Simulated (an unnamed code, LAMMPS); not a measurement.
## Relaxing water on NaF(100), from a frame at 300 K (148 atoms)

Aim: bring water on NaF(100), from a frame at 300 K (148 atoms) to a nearby minimum of the energy and see what moves.

Method: Kohn-Sham DFT, PBE+D4, PAW (set soft_2), plane waves, in the unnamed code.

**1. Starting point**

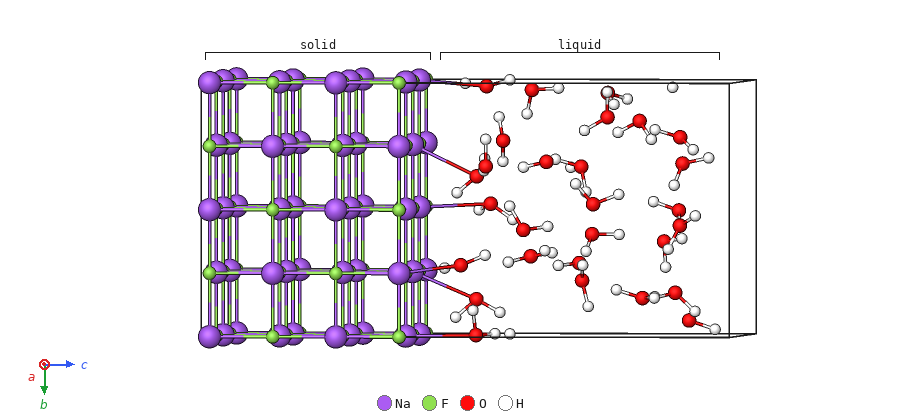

The starting structure, seen from the side, with the c axis across the page (sodium purple, fluorine green, oxygen red, hydrogen white). Bonds to atoms that aren't drawn are left out. Some periodic images of atoms are drawn too.

The cell holds 148 atoms: 32 Na, 32 F, 28 O and 56 H. Its edges and angles: a = 9.260 Å, b = 9.260 Å, c = 19.343 Å, α = 90.0°, β = 90.0°, γ = 90.0°. It derives from NaF (NaF(100), 4 layers, 2 x 2 surface cells, a = 4.63 A). 28 H2O placed at random, at 0.997 g/cm³, on a fixed slab of NaF(100), 4 layers, 2 x 2 surface cells, a = 4.63 Å, filling the gap to the slab's periodic image; overlaps pushed apart, then 10 ps at 400 K with Joung-Cheatham ions (J. Phys. Chem. B 112, 9020 (2008)); SPC/E water (Berendsen, Grigera and Straatsma, J. Phys. Chem. 91, 6269 (1987)). Snapshot after 20 ps at 300 K and fixed volume. Regions: solid, 64 atoms (32 Na and 32 F); liquid, 84 atoms (28 O and 56 H).

Limits known from the start: The network of contacts between molecules at the start is that of the classical potential that made the cell. Only the Γ point is sampled, in a cell whose shortest periodic width is 9 Å.

**2. Making the structure**

A classical potential supplies the starting structure, since it reaches far longer times than DFT.

This step: classical MD, Joung-Cheatham ions (J. Phys. Chem. B 112, 9020 (2008)); SPC/E water (Berendsen, Grigera and Straatsma, J. Phys. Chem. 91, 6269 (1987)) (LAMMPS 22 Jul 2025 - Update 4).

Contents of in.lmp:

```
# water on NaF(100)
units real
atom_style full
boundary p p p
bond_style harmonic
angle_style harmonic
dihedral_style opls
improper_style harmonic
special_bonds lj 0 0 0.5 coul 0 0 0.75
read_data data.lmp
group solid id <= 64
group liq subtract all solid
fix hold solid setforce 0 0 0
neigh_modify exclude group solid solid
neigh_modify delay 0 every 1 check yes one 4000
comm_modify cutoff 12.0
timestep 0.5
thermo_style custom step time temp pe press density
compute tl liq temp
thermo_modify temp tl
thermo_modify norm yes
# push overlapping molecules apart
pair_style soft 2.6
pair_coeff * * 0.0
variable a equal ramp(1,60)
fix ad all adapt 1 pair soft a * * v_a
velocity liq create 400 525706 mom yes dist gaussian
fix lim liq nve/limit 0.03
fix lan liq langevin 400 400 50 525707 zero yes
thermo 1000
run 3000 post no
unfix ad
pair_style lj/cut/coul/long 8.3
pair_modify mix arithmetic
# [... 23 lines left out ...]
compute msd liq msd com yes
thermo 5000
fix md liq nvt temp 300 300 100
run 20000 post no
print "== T300: mean square displacement over the hold $(c_msd[4]:%.2f) A^2"
unfix md
uncompute msd
write_dump all custom T300.dump id type xs ys zs modify sort id
```

Run with:

```sh
> lmp -in in.lmp -log none -nocite
```

Numbers of over 12 decimals in the logs are rounded to 6 here.

What it wrote:

```text
LAMMPS (22 Jul 2025 - Update 4)
Reading data file ...
  orthogonal box = (0 0 0) to (9.26 9.26 19.3427)
  148 atoms
  orthogonal box = (0 0 0) to (9.26 9.26 19.3427)
  56 bonds
  28 angles
WARNING: Temperature for thermo pressure is not for group all
   Step          Time           Temp          PotEng         Press         Density
         0   0              400            0.16916385     5488.8541      1.8502138
      1000   500            380.34395      0.53136634     16379.471      1.8502138
      2000   1000           413.20627      0.46696167     25779.512      1.8502138
[... 35 lines left out ...]
[... 4 lines left out ...]
WARNING: Neighbor exclusions used with KSpace solver may give inconsistent Coulombic energies
   Step          Time           Temp          PotEng         Press         Density
[... 2 lines left out ...]
     25000   24000          240.52605     -30.319641      2201.8885      1.8502138
     30000   29000          273.3235      -30.298179      3725.1285      1.8502138
     35000   34000          297.45376     -30.344054      2160.1931      1.8502138
     37000   36000          351.76164     -30.360587      4044.6128      1.8502138
== T300: mean square displacement over the hold 18.72 A^2
```

The input also reads data.lmp (atoms, bonds and types; not printed here).

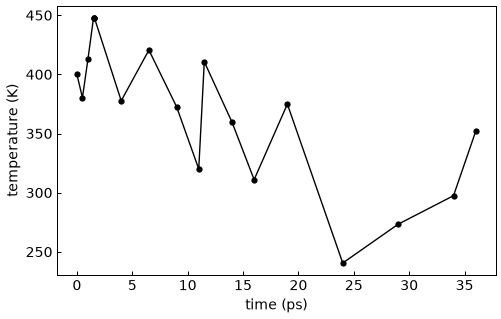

Temperature, plotted against time.

**3. Single point at the start**

A single point comes first, to see the forces before anything moves.

Contents of input.yaml:

```yaml
crystal:
  lattice:
    - [9.26, 0.0, 0.0]
    - [0.0, 9.26, 0.0]
    - [0.0, 0.0, 19.3427]
  atoms:
    - { symbol: Na, position: [0.0, 0.0, 0.0] }
    - { symbol: F, position: [0.25, 0.0, 0.0] }
    - { symbol: Na, position: [0.0, 0.25, 0.11968] }
    - { symbol: F, position: [0.25, 0.25, 0.11968] }
    - { symbol: Na, position: [0.25, 0.0, 0.11968] }
    - { symbol: F, position: [0.0, 0.0, 0.11968] }
    - { symbol: Na, position: [0.25, 0.25, 0.0] }
    - { symbol: F, position: [0.0, 0.25, 0.0] }
    - { symbol: Na, position: [0.0, 0.0, 0.23937] }
    - { symbol: F, position: [0.25, 0.0, 0.23937] }
    - { symbol: Na, position: [0.0, 0.25, 0.35905] }
    - { symbol: F, position: [0.25, 0.25, 0.35905] }
    - { symbol: Na, position: [0.25, 0.0, 0.35905] }
    - { symbol: F, position: [0.0, 0.0, 0.35905] }
    - { symbol: Na, position: [0.25, 0.25, 0.23937] }
    - { symbol: F, position: [0.0, 0.25, 0.23937] }
    - { symbol: Na, position: [0.0, 0.5, 0.0] }
    - { symbol: F, position: [0.25, 0.5, 0.0] }
    - { symbol: Na, position: [0.0, 0.75, 0.11968] }
    - { symbol: F, position: [0.25, 0.75, 0.11968] }
    - { symbol: Na, position: [0.25, 0.5, 0.11968] }
    - { symbol: F, position: [0.0, 0.5, 0.11968] }
    - { symbol: Na, position: [0.25, 0.75, 0.0] }
    - { symbol: F, position: [0.0, 0.75, 0.0] }
    - { symbol: Na, position: [0.0, 0.5, 0.23937] }
    - { symbol: F, position: [0.25, 0.5, 0.23937] }
    - { symbol: Na, position: [0.0, 0.75, 0.35905] }
    - { symbol: F, position: [0.25, 0.75, 0.35905] }
    - { symbol: Na, position: [0.25, 0.5, 0.35905] }
    - { symbol: F, position: [0.0, 0.5, 0.35905] }
    - { symbol: Na, position: [0.25, 0.75, 0.23937] }
    - { symbol: F, position: [0.0, 0.75, 0.23937] }
    [... 110 atom lines left out ...]
    - { symbol: O, position: [0.02714, 0.86013, 0.77053] }
    - { symbol: H, position: [0.11804, 0.85322, 0.79824] }
    - { symbol: H, position: [0.04622, 0.8272, 0.72215] }
    - { symbol: O, position: [0.33681, 0.63235, 0.82748] }
    - { symbol: H, position: [0.29972, 0.73376, 0.82825] }
    - { symbol: H, position: [0.41028, 0.61965, 0.86488] }
kpoints:
  mp_grid: { grid: [1, 1, 1] }
hamiltonian:
  xc: pbe
  dispersion: d4
scf:
  occupations: { method: fixed }
output:
  forces: true
  stress: true
  populations: intrinsic
  dos:
    method: { smearing: { sigma: 0.15 } }
    de: 0.1
    projected:
      site_lists:
        F: [F]
        H: [H]
        Na: [Na]
        O: [O]
        solid: [0, 1, 2, 3, 4, 5, 6, 7, 8, 9, 10, 11, 12, 13, 14, 15, 16, 17, 18, 19, 20, 21, 22, 23, 24, 25, 26, 27, 28, 29, 30, 31, 32, 33, 34, 35, 36, 37, 38, 39, 40, 41, 42, 43, 44, 45, 46, 47, 48, 49, 50, 51, 52, 53, 54, 55, 56, 57, 58, 59, 60, 61, 62, 63]
  eigenvalues: true
```

Run with:

```sh
> dft run input.yaml --threads 4 --pin off --max-ram 8192MiB --backend cpu --events-out ev --progress --plain --runs-dir out
```

What it wrote:

```text
Engine: dft, aarch64-unknown-linux-gnu
Pseudopotentials: kind: paw
Pseudopotential: Na, paw, valence charge 9, recommended cutoff 420 eV (normal), Na.paw
Pseudopotential: F, paw, valence charge 7, recommended cutoff 420 eV (normal), F.paw
Pseudopotential: O, paw, valence charge 6, recommended cutoff 420 eV (normal), O.paw
Pseudopotential: H, paw, valence charge 1, recommended cutoff 420 eV (normal), H.paw
[... 5 lines on functional and potentials left out ...]
Crystal: 148 atoms, lattice volume = 1658.590 Å³
Basis set: ecut = 420 eV, 32389 PW (Γ), exchange–correlation on 128×128×270 points (8 copies of the dense FFT grid, shifted against one another)
Bands: 516, of which v1, the nominal top of the filled ones, is band 368 counted from 1 (367 counted from 0)
Symmetry: 1 space group operations
Space group: P1 (ITA 1), of the structure as read, at distance tolerance 1.2e-4 Å
k-points: 1
[... 9 lines on functional and potentials left out ...]
Initial density: superposition of atomic densities (neutral atoms: chi_scale 0, normalization atom), corrected by the library's trained network
Initial wavefunctions: pseudopotential atomic-orbital guess
Functional: x = pbe(κ = 0.804, μ = 0.219515), c = pbe(β = 0.066725)
SCF iter   1: F=—  HF=-90309.487000 eV  |F-HF|=—  |Δ(HF+E_count)|=         —  Δρ=2.15e-3  dr2=7.88e-2  ethr=1.77e-3  ⟨swp⟩=4.0  Hψ=1660  notcnv=0  defer=145
preconditioner: auto → Resta (q_TF=auto, 2.383 Å⁻¹)  ε∞=2.2  [insulator: Δε(μ)=4.414 eV  Ē_g=21.334 eV  n_scr=386 (ndim 8)  ℏωp=23.6 eV  f_vac=0.225  ε∞_Penn≈2.2]
SCF iter   2: F=—  HF=-90309.414050 eV  |F-HF|=—  |Δ(HF+E_count)|=   7.29e-2  Δρ=1.06e-3  dr2=1.73e-2  ethr=1.07e-5  ⟨swp⟩=2.0  Hψ=800  notcnv=0  defer=146
SCF iter   3: F=—  HF=-90309.402845 eV  |F-HF|=—  |Δ(HF+E_count)|=   1.12e-2  Δρ=4.24e-4  dr2=4.25e-3  ethr=2.35e-6  ⟨swp⟩=2.0  Hψ=589  notcnv=0  defer=146
SCF iter   4: F=—  HF=-90309.401743 eV  |F-HF|=—  |Δ(HF+E_count)|=   1.10e-3  Δρ=1.42e-4  dr2=3.43e-4  ethr=5.77e-7  ⟨swp⟩=2.0  Hψ=589  notcnv=0  defer=146
SCF iter   5: F=—  HF=-90309.401748 eV  |F-HF|=—  |Δ(HF+E_count)|=   5.09e-6  Δρ=6.87e-5  dr2=6.23e-5  ethr=4.66e-8  ⟨swp⟩=2.0  Hψ=590  notcnv=0  defer=145
SCF iter   6: F=—  HF=-90309.399140 eV  |F-HF|=—  |Δ(HF+E_count)|=   2.61e-3  Δρ=6.23e-5  dr2=3.56e-5  ethr=8.46e-9  ⟨swp⟩=2.0  Hψ=886  notcnv=0  defer=146
SCF iter   7: F=—  HF=-90309.399136 eV  |F-HF|=—  |Δ(HF+E_count)|=   4.04e-6  Δρ=2.25e-5  dr2=3.79e-6  ethr=4.83e-9  ⟨swp⟩=2.0  Hψ=681  notcnv=0  defer=146
SCF iter   8: F=—  HF=-90309.399141 eV  |F-HF|=—  |Δ(HF+E_count)|=   4.97e-6  Δρ=1.07e-5  dr2=1.12e-6  ethr=5.15e-10  ⟨swp⟩=2.0  Hψ=744  notcnv=0  defer=146
SCF iter   9: F=—  HF=-90309.399141 eV  |F-HF|=—  |Δ(HF+E_count)|=   9.27e-8  Δρ=4.26e-6  dr2=1.78e-7  ethr=1.52e-10  ⟨swp⟩=3.0  Hψ=727  notcnv=0  defer=146
SCF iter  10: F=-90309.399141 eV  HF=-90309.399141 eV  |F-HF|=1.51e-9  |Δ(HF+E_count)|=   3.61e-8  Δρ=8.28e-7  dr2=9.41e-9  ethr=1.36e-11  ⟨swp⟩=16.0  Hψ=3438  notcnv=0
SCF 1 converged in 10 iterations: F = -90309.399141 eV  dr2 = 9.41e-9
  greatest PAW one-centre occupation: 0.999 electrons in one spin orbital (limit 2), on the Na atom at site 26 (counted from 0), in its partial waves of l = 0
SCF converged after 10 iterations
Free energy (F): -90309.399141 eV
Harris-Foulkes:  -90309.399141 eV  (|F-HF|=1.51e-9)
Internal energy: -90309.399141 eV  (E = F + TS)
E sigma→0 (E₀):  -90309.399141 eV
Fermi energy:    -0.033531 eV
--- Per-component energies (eV) ---
  E_band       = -10420.923464
  E_kinetic    = 16185.078122
  E_local      = -161749.422082  (includes V_loc(G=0)·N_el)
  E_nonlocal   = 7477.899108
  E_hartree    = 70140.390640
  E_xc         = -6386.061969
  E_vxc        = -8179.520960  (∫ρ·V_xc dr)
  E_paw        = -19306.716977  (= ΣΔE_a)
  E_vpaw       = -4435.826955  (= ΣTr[D̂ρ^β])
  E_aug_tail   = 0.070864  (compensation charges beyond the density's cutoff)
  E_ewald      = 3335.108102
  E_disp       = -5.744950  (pairwise vdW)
  E_smearing   = -0.000000  (= −TS)
  E_closure    = -0.000000  (closes the sum)
  Σ components = -90309.399141   (vs F -90309.399141, Δ=0.00e0)
--- Forces (eV/Å), atoms counted from 1 ---
  atom   1  Na    -0.18894950    -0.03054940    -0.11550268
  atom   2  F     -0.07350734     0.23181725     0.20377725
  atom   3  Na    -0.00859698     0.02918395     0.03435621
  atom   4  F      0.03805408    -0.06668247    -0.08295092
  atom   5  Na    -0.01979477    -0.03727071     0.12289757
  atom   6  F      0.03754997     0.03901392    -0.02385329
  atom   7  Na    -0.18219105     0.28405348    -0.11390983
  atom   8  F      0.29199466     0.13511152     0.24160419
  atom   9  Na     0.01759509     0.01064309    -0.04924335
  atom  10  F      0.00113557     0.01068347    -0.02784046
  atom  11  Na    -0.04954953     0.19701214     0.19443480
  atom  12  F      0.02724375    -0.06830225    -0.20853769
  atom  13  Na     0.16969821    -0.09056290     0.15739459
  atom  14  F     -0.02130351    -0.00673742    -0.05467242
[...]
atom 147  H      0.89869080    -0.56992964     0.48882150
  atom 148  H     -0.60094184     0.48218956    -0.82148235
  max |Σ_I F_I| component: 7.79e-5 eV/Å
--- Stress (GPa, compression-positive) ---
       -0.476995       0.222292      -0.022892
        0.222292      -0.475709       0.220881
       -0.022892       0.220881      -1.415438
  P = ⅓ Tr σ = -0.7894 GPa (-7.894 kbar)
--- Band table (eV) ---
  k-point 0: bands = ["-49.0685", "-49.0056", "-48.8926", "-48.8926", [... 500 levels ...], "12.9713", "13.0160", "13.0284", "13.0645", "13.0898", "13.1355", "13.1483", "13.1934", "13.2115", "13.2954", "13.3283", "13.3690"]
--- intrinsic populations: 148 sites ---
  site symbol       q [e]
     0     Na      8.1921
     1      F      7.7394
     2     Na      8.2094
[...]
147      H      0.6104
  spilling = 0.000000 (of n_electrons = 736.000000)
```

Run time: 34 s. Hardware: 4 threads of Arm Neoverse V2, shared host; peak memory 2.4 GiB; 2.2 min of CPU time.

The run gave:

```
free energy                                      : -90309.3991 eV
free energy per atom                             : -610.1986 eV/atom
SCF cycles                                       : 10
pressure                                         : -0.7894 GPa
r.m.s. force component                           : 0.38 eV/Å
longest force                                    : 1.539 eV/Å
Fermi energy                                     : -0.03353 eV
gap (highest filled to lowest empty level) : 4.274 eV
```

The r.m.s. force component of 0.38 eV/Å and the pressure of -0.79 GPa set the starting point.

Neighbours are counted within 1.21 Å (H-O), 2.73 Å (F-Na), 3.09 Å (Na-O).

Length of the force by element and coordination:

| element | coordination | atoms | mean length of the force (eV/Å) | spread | least | most |
| --- | --- | --- | --- | --- | --- | --- |
| F | all | 32 | 0.131 | 0.0974 | 0.0298 | 0.402 |
| F | 5 | 16 | 0.199 | 0.0967 | 0.0591 | 0.402 |
| F | 6 | 16 | 0.0628 | 0.0196 | 0.0298 | 0.113 |
| H | all | 56 | 0.865 | 0.293 | 0.243 | 1.54 |
| Na | all | 32 | 0.198 | 0.148 | 0.025 | 0.543 |
| Na | 5 | 6 | 0.329 | 0.0667 | 0.224 | 0.441 |
| Na | 6 | 25 | 0.160 | 0.141 | 0.025 | 0.543 |
| Na | 7 | 1 | 0.381 | 0 | 0.381 | 0.381 |
| O | all | 28 | 0.661 | 0.290 | 0.219 | 1.47 |
| O | 2 | 17 | 0.747 | 0.281 | 0.269 | 1.47 |
| O | 3 | 11 | 0.529 | 0.251 | 0.219 | 1.17 |

[end of part 1 of 3]

[Logs are printed without paths, hosts, clocks, repeated set-up lines and the standing remarks that a program may print on its own settings, such as how far it seeks lower states.]

[Hosts, paths, dates, database ids (printed as entryN), source tags and the programs' standing remarks are cut or masked in the printed files.]
